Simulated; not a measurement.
# Counting the atoms in a cell of NaCl

NaCl, cubic, space group Pm3̄m (No. 221), a = 3.447 Å. The picture shows the structure after relaxing cell and atoms with PBEsol.

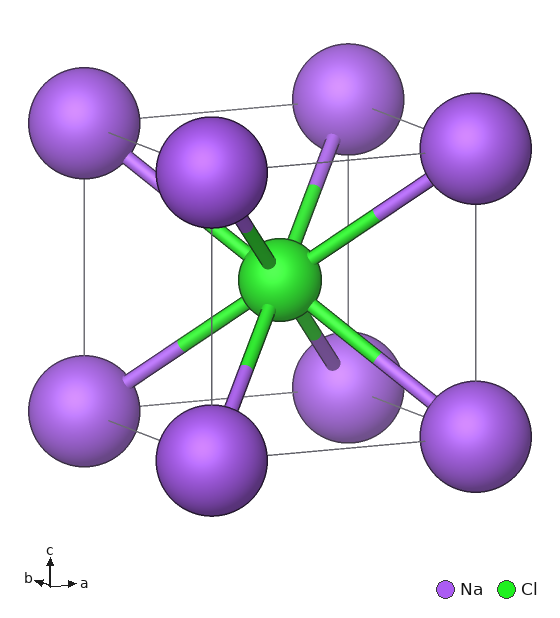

An atom on a face belongs half to this cell, one on an edge a quarter and one at a corner an eighth, since the neighbouring cells share it. That gives:

| element | place | drawn | share of each | atoms |
| --- | --- | --- | --- | --- |
| Na | at a corner | 8 | 1/8 | 1 |
| Cl | inside | 1 | 1 | 1 |

So the cell holds 1 Na and 1 Cl, which is one formula unit of NaCl.

Its volume is 40.97 Å³ and the atoms in it weigh 58.44 u, so the density is 58.44 × 1.6605 / 40.97 = 2.37 g/cm³.

This is not the usual form of NaCl, which has the space group Fm3̄m.

Cost of the run (cell relaxation, PBEsol, NaCl, 2 atoms, k-mesh 6×6×6, cutoff 420 eV): 1.2 s of wall time on 4 threads of Arm Neoverse V2, shared host.
